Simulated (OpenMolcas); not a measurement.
**Multiconfigurational calculation for Cl⁵⁺**

- system: Cl⁵⁺.
- method: state-averaged SS-RASPT2, IPEA shift 0.25, real shift 0.2 hartree, closed shells 2s 2p correlated, active space 2 electrons in the shells 3s 3p 3d; RAS3 3d with at most 2 electrons, basis ANO-R2, X2C scalar Hamiltonian, spin-orbit coupling by RASSI with atomic mean-field integrals (OpenMolcas)

Input:
```
&GATEWAY
Coord
1

Cl 0.0 0.0 0.0
Basis=ANO-R2
Group=XYZ
NoMove
AngMom=0.0 0.0 0.0
AMFI
&SEWARD
&RASSCF
FileOrb=start.orb
Symmetry=1
Spin=3
nActEl=2 0 0
Inactive=2 3
Ras2=1 3
CIRoot=3 3 1
SDav=3
CIMx=300
Iter=120 100
PrWF=0.3
OrbListing=Nothing
MaxOrb=0
Atom
>>> COPY $Project.JobIph JOBPRE
&RASSCF
FileOrb=start.orb
Symmetry=1
Spin=3
nActEl=2 0 2
Inactive=2 3
Ras2=1 3
Ras3=5 0
CIRoot=3 3 1
SDav=18
CIMx=300
Iter=120 100
PrWF=0.3
OrbListing=Nothing
MaxOrb=0
Thrs=2.0e-7 1.0e-1 5.0e-4
Atom
>>> COPY $Project.JobIph JOB001
&RASSCF
FileOrb=start.orb
Symmetry=1
Spin=1
nActEl=2 0 2
Inactive=2 3
Ras2=1 3
Ras3=5 0
CIRoot=7 7 1
SDav=27
CIMx=300
Iter=120 100
PrWF=0.3
OrbListing=Nothing
MaxOrb=0
Thrs=2.0e-7 1.0e-1 5.0e-4
Atom
>>> COPY $Project.JobIph JOB002
&RASSCF
FileOrb=start.orb
Symmetry=2
Spin=3
nActEl=2 0 2
Inactive=2 3
Ras2=1 3
Ras3=5 0
CIRoot=3 3 1
SDav=18
CIMx=300
Iter=120 100
PrWF=0.3
OrbListing=Nothing
MaxOrb=0
Thrs=2.0e-7 1.0e-1 5.0e-4
Atom
>>> COPY $Project.JobIph JOB003
&RASSCF
FileOrb=start.orb
Symmetry=2
Spin=1
nActEl=2 0 2
Inactive=2 3
Ras2=1 3
Ras3=5 0
CIRoot=3 3 1
SDav=18
CIMx=300
Iter=120 100
PrWF=0.3
OrbListing=Nothing
MaxOrb=0
Thrs=2.0e-7 1.0e-1 5.0e-4
Atom
>>> COPY $Project.JobIph JOB004
&RASSI
NrOfJobIphs=4 3 7 3 3
1 2 3
1 2 3 4 5 6 7
1 2 3
1 2 3
IphNames
JOB001
JOB002
JOB003
JOB004
EJob
SpinOrbit
DIPRint=1.0
SOCoupling=1000.0
Subsets=2
MEES
Property=10
'ANGMOM' 1 'ANGMOM' 2 'ANGMOM' 3 'MLTPL  1' 1 'MLTPL  1' 2 'MLTPL  1' 3
'AMFI' 1 'AMFI' 2 'AMFI' 3 'MLTPL  2' 6
SOProperty=3
'ANGMOM' 1 'ANGMOM' 2 'ANGMOM' 3
>>> COPY JOB001 $Project.JobIph
&CASPT2
Multistate=3 1 2 3
Frozen=1 0
IPEA=0.25
Shift=0.2
MaxIter=60
WThr=0.0 0.3 0.05
PrWF=0.5
NoMix
>>> COPY JOB002 $Project.JobIph
&CASPT2
Multistate=7 1 2 3 4 5 6 7
Frozen=1 0
IPEA=0.25
Shift=0.2
MaxIter=60
WThr=0.0 0.3 0.05
PrWF=0.5
NoMix
>>> COPY JOB003 $Project.JobIph
&CASPT2
Multistate=3 1 2 3
Frozen=1 0
IPEA=0.25
Shift=0.2
MaxIter=60
WThr=0.0 0.3 0.05
PrWF=0.5
NoMix
>>> COPY JOB004 $Project.JobIph
&CASPT2
Multistate=3 1 2 3
Frozen=1 0
IPEA=0.25
Shift=0.2
MaxIter=60
WThr=0.0 0.3 0.05
PrWF=0.5
NoMix
```

The file start.orb holds starting orbitals from an earlier step. A driver script formed the levels outside the program, from RASSI's spin-orbit matrix and the CASPT2 energies (for multi-state variants, the effective Hamiltonian), averaged over the components of each term or state. The log and the time are those of the CASPT2 step.

The program's output (extracts):
```
--- CASPT2 ---
Orbital specifications:
      -----------------------

      Symmetry species                           1   2
                                                ag  au
      Frozen orbitals                            1   0
      Inactive orbitals                          1   3
      Active orbitals                            6   3
      Secondary orbitals                        12  13
      Deleted orbitals                           0   0
      Number of basis functions                 20  19
Type of calculation                        MS-CASPT2
      Fock operator                              state-specific
      IPEA shift                                 0.25
      Real shift                                 0.20
      Imaginary shift                            0.00
      The input orbitals will be transformed to quasi-canonical
Reference energy:        -452.7879300470
      E2 (Non-variational):      -0.1881335443
      Shift correction:          -0.0012831353
      E2 (Variational):          -0.1894166795
      Total energy:            -452.9773467266
      Residual norm:              0.0000000536
      Reference weight:           0.99363
      Contributions to the CASPT2 correlation energy
      Active & Virtual Only:         -0.0010186628
      One Inactive Excited:          -0.0250174115
      Two Inactive Excited:          -0.1620974699
Reference energy:        -452.7879300470
      E2 (Non-variational):      -0.1881335421
      Shift correction:          -0.0012831352
      E2 (Variational):          -0.1894166773
      Total energy:            -452.9773467243
      Residual norm:              0.0000000536
      Reference weight:           0.99363
      Contributions to the CASPT2 correlation energy
      Active & Virtual Only:         -0.0010186627
      One Inactive Excited:          -0.0250174095
      Two Inactive Excited:          -0.1620974699
::    CASPT2 Root  1     Total energy:   -452.97734673
::    CASPT2 Root  2     Total energy:   -452.97734672
::    CASPT2 Root  3     Total energy:   -452.97734672
::    MS-CASPT2 Root  1     Total energy:   -452.97734673
::    MS-CASPT2 Root  2     Total energy:   -452.97734672
::    MS-CASPT2 Root  3     Total energy:   -452.97734672
--- CASPT2 ---
Orbital specifications:
      -----------------------

      Symmetry species                           1   2
                                                ag  au
      Frozen orbitals                            1   0
      Inactive orbitals                          1   3
      Active orbitals                            6   3
      Secondary orbitals                        12  13
      Deleted orbitals                           0   0
      Number of basis functions                 20  19
Type of calculation                        MS-CASPT2
      Fock operator                              state-specific
      IPEA shift                                 0.25
      Real shift                                 0.20
      Imaginary shift                            0.00
      The input orbitals will be transformed to quasi-canonical
Reference energy:        -453.8702623750
      E2 (Non-variational):      -0.1863724274
      Shift correction:          -0.0013210332
      E2 (Variational):          -0.1876934605
      Total energy:            -454.0579558356
      Residual norm:              0.0000001273
      Reference weight:           0.99344
      Contributions to the CASPT2 correlation energy
      Active & Virtual Only:         -0.0020818401
      One Inactive Excited:          -0.0221943174
      Two Inactive Excited:          -0.1620962699
Reference energy:        -452.8243641999
      E2 (Non-variational):      -0.1824218993
      Shift correction:          -0.0012134880
      E2 (Variational):          -0.1836353872
      Total energy:            -453.0079995871
      Residual norm:              0.0000001207
      Reference weight:           0.99397
      Contributions to the CASPT2 correlation energy
      Active & Virtual Only:         -0.0008665123
      One Inactive Excited:          -0.0187398818
      Two Inactive Excited:          -0.1628155052
::    CASPT2 Root  1     Total energy:   -454.05795584
::    CASPT2 Root  2     Total energy:   -453.00799959
::    CASPT2 Root  3     Total energy:   -453.00799685
::    CASPT2 Root  4     Total energy:   -453.00799643
::    CASPT2 Root  5     Total energy:   -453.00799642
::    CASPT2 Root  6     Total energy:   -453.00799766
::    CASPT2 Root  7     Total energy:   -452.79667586
::    MS-CASPT2 Root  1     Total energy:   -454.05808306
::    MS-CASPT2 Root  2     Total energy:   -453.00801134
::    MS-CASPT2 Root  3     Total energy:   -453.00800224
::    MS-CASPT2 Root  4     Total energy:   -453.00799592
::    MS-CASPT2 Root  5     Total energy:   -453.00799243
::    MS-CASPT2 Root  6     Total energy:   -453.00798502
::    MS-CASPT2 Root  7     Total energy:   -452.79654862
--- CASPT2 ---
Orbital specifications:
      -----------------------

      Symmetry species                           1   2
                                                ag  au
      Frozen orbitals                            1   0
      Inactive orbitals                          1   3
      Active orbitals                            6   3
      Secondary orbitals                        12  13
      Deleted orbitals                           0   0
      Number of basis functions                 20  19
Type of calculation                        MS-CASPT2
      Fock operator                              state-specific
      IPEA shift                                 0.25
      Real shift                                 0.20
      Imaginary shift                            0.00
      The input orbitals will be transformed to quasi-canonical
Reference energy:        -453.4206311761
      E2 (Non-variational):      -0.1822968107
      Shift correction:          -0.0012164133
      E2 (Variational):          -0.1835132240
      Total energy:            -453.6041444002
      Residual norm:              0.0000008606
      Reference weight:           0.99395
      Contributions to the CASPT2 correlation energy
      Active & Virtual Only:         -0.0006905066
      One Inactive Excited:          -0.0196148273
      Two Inactive Excited:          -0.1619914769
Reference energy:        -453.4206311761
      E2 (Non-variational):      -0.1822968099
      Shift correction:          -0.0012164133
      E2 (Variational):          -0.1835132232
      Total energy:            -453.6041443993
      Residual norm:              0.0000008606
      Reference weight:           0.99395
      Contributions to the CASPT2 correlation energy
      Active & Virtual Only:         -0.0006905064
      One Inactive Excited:          -0.0196148265
      Two Inactive Excited:          -0.1619914769
::    CASPT2 Root  1     Total energy:   -453.60414440
::    CASPT2 Root  2     Total energy:   -453.60414440
::    CASPT2 Root  3     Total energy:   -453.60414440
::    MS-CASPT2 Root  1     Total energy:   -453.60414440
::    MS-CASPT2 Root  2     Total energy:   -453.60414440
::    MS-CASPT2 Root  3     Total energy:   -453.60414440
--- CASPT2 ---
Orbital specifications:
      -----------------------

      Symmetry species                           1   2
                                                ag  au
      Frozen orbitals                            1   0
      Inactive orbitals                          1   3
      Active orbitals                            6   3
      Secondary orbitals                        12  13
      Deleted orbitals                           0   0
      Number of basis functions                 20  19
Type of calculation                        MS-CASPT2
      Fock operator                              state-specific
      IPEA shift                                 0.25
      Real shift                                 0.20
      Imaginary shift                            0.00
      The input orbitals will be transformed to quasi-canonical
Reference energy:        -453.1815344632
      E2 (Non-variational):      -0.1951050018
      Shift correction:          -0.0015092855
      E2 (Variational):          -0.1966142873
      Total energy:            -453.3781487506
      Residual norm:              0.0000000610
      Reference weight:           0.99251
      Contributions to the CASPT2 correlation energy
      Active & Virtual Only:         -0.0043728489
      One Inactive Excited:          -0.0282192210
      Two Inactive Excited:          -0.1625129319
Reference energy:        -453.1815344632
      E2 (Non-variational):      -0.1951049941
      Shift correction:          -0.0015092851
      E2 (Variational):          -0.1966142793
      Total energy:            -453.3781487425
      Residual norm:              0.0000000610
      Reference weight:           0.99251
      Contributions to the CASPT2 correlation energy
      Active & Virtual Only:         -0.0043728474
      One Inactive Excited:          -0.0282192148
      Two Inactive Excited:          -0.1625129319
::    CASPT2 Root  1     Total energy:   -453.37814875
::    CASPT2 Root  2     Total energy:   -453.37814874
::    CASPT2 Root  3     Total energy:   -453.37814874
::    MS-CASPT2 Root  1     Total energy:   -453.37814875
::    MS-CASPT2 Root  2     Total energy:   -453.37814874
::    MS-CASPT2 Root  3     Total energy:   -453.37814874
```

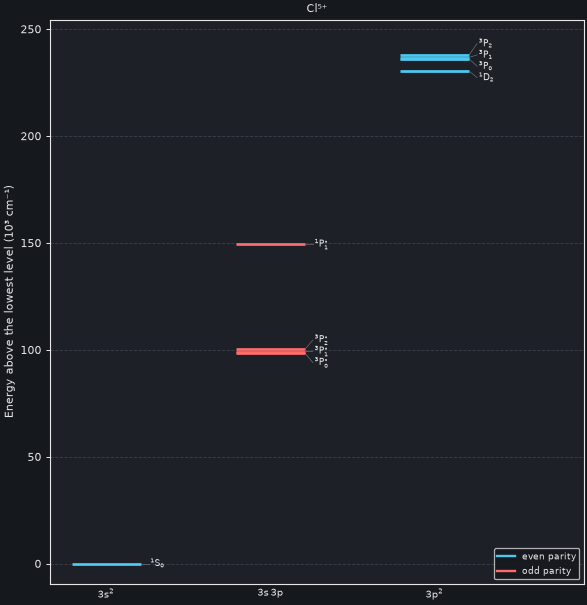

Fig. 1: Level diagram of Cl⁵⁺ (chlorine, Z = 17). The lowest level is 3s² ¹S₀. The first excited level, 3s 3p ³P°₀, lies at 98,600 cm⁻¹. It is also the lowest level of opposite parity. The leading LS term holds 100 % of a level on average.

```csv
Configuration,Level,E (cm⁻¹)
3s²,¹S₀,0
3s 3p,³P°₀,"98,560"
3s 3p,³P°₁,"99,070"
3s 3p,³P°₂,"100,100"
3s 3p,¹P°₁,"149,200"
3p²,¹D₂,"230,400"
3p²,³P₀,"236,100"
3p²,³P₁,"236,700"
3p²,³P₂,"237,700"
```

Key numbers:

- outcome: converged
- lowest level: 3s² ¹S₀
- first excited level: 3s 3p ³P°₀, 98,558 cm⁻¹
- energy of the lowest spin-free term: −454.05796 hartree
- energy of the lowest spin-orbit level: −454.05796 hartree
- CASPT2 correlation energy: −0.1877 hartree
- largest spread among components of a term: 0.7 cm⁻¹
- lowest reference weight: 0.991
- hardware: 1 CPU thread, shared host
- wall time: 5.1 s

Notes:

The run is of multi-state type; this report uses its single-state energies. Caveats: extra active shells serve correlation only, their own levels not computed; only configurations of the active space are included.
